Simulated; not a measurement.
# Relaxation around an S vacancy in Al₂HgS₄

An S vacancy in Al₂HgS₄, a crystal with space group Fd3̄m: charge state +1, in a supercell of 55 atoms whose total spin moment was set to 1 μB. The atoms were relaxed with PBEsol.

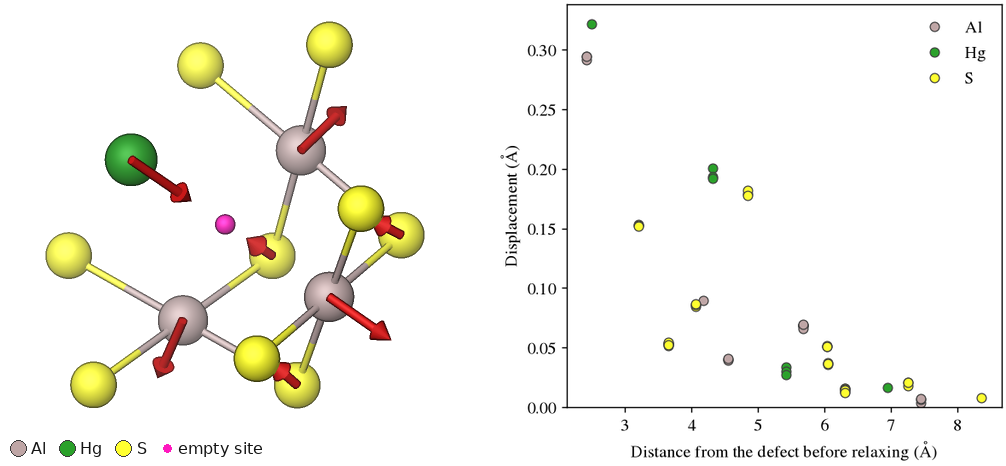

Left: the surroundings of the defect before relaxing, with arrows 5 times as long as the displacements. Right: how far each atom moves.

The nearest neighbours of the empty site are three Al and one Hg. Some of them move toward it and others away: Al from 2.42 Å to 2.71–2.72 Å; Hg from 2.49 Å to 2.17 Å. The largest displacement is 0.32 Å; beyond 5.1 Å, half the shortest distance between a defect and its periodic image, no atom moves by more than 0.07 Å.

The run (relaxation of atoms, PBEsol, spin-polarised, Al16Hg8S31, 55 atoms, charge +1, k-mesh 1×1×1, cutoff 420 eV) took 45 s on 4 threads of Arm Neoverse V2, shared host.
